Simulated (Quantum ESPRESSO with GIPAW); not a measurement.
# ³¹P NMR spectrum of AlPO₄, calculated

Berlinite (AlPO₄), space group P3₂21, No. 154. The magnetic shielding tensors come from a GIPAW calculation (PBEsol, Quantum ESPRESSO), with the atoms as given. Shifts (zero: 85 % H₃PO₄ in water) follow from the shieldings by a line fitted to 4 measured values of other solids, which scatter about it by 0.9 ppm. The spectrum is drawn from the tensors for spinning at 10 kHz in 14.1 T, with lines 1.2 ppm wide; couplings between nuclei are left out.

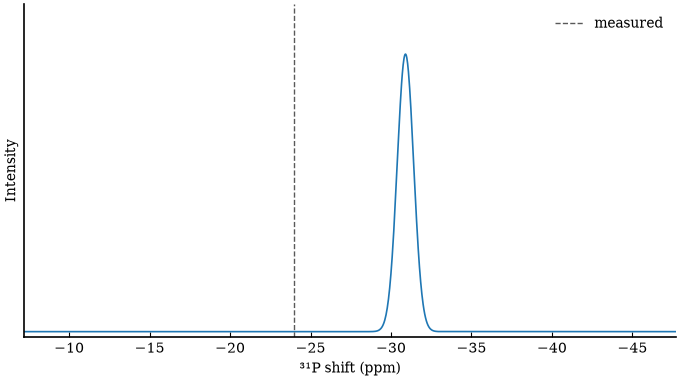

All P atoms are equivalent, each with four O at 1.52 Å, all of them bridging.

Measured shift (dashed): −24.0 ppm, in “Formation of Geopolymers Using Sodium Silicate Solution and Aluminum Orthophosphate” (2020, PMC7560488). The calculation misses it by 6.9 ppm. The atoms weren't relaxed for this run, and shifts follow bond lengths closely.

Measured cost of this study's runs, whether or not they are used above (PBEsol, AlPO4, 18 atoms, k-mesh 3×3×2, cutoff 55 Ry), all on 4 MPI ranks of Arm Neoverse V2, shared host:

| program | run | wall time |
| --- | --- | --- |
| Quantum ESPRESSO's pw.x | SCF | 2.2 min |
| Quantum ESPRESSO's gipaw.x | NMR shieldings | 15 min |

Each time is that of one step. Some steps read the files of earlier runs, which need not all be listed here.

[This study's Quantum ESPRESSO runs used a patched development version (8.0dev).]
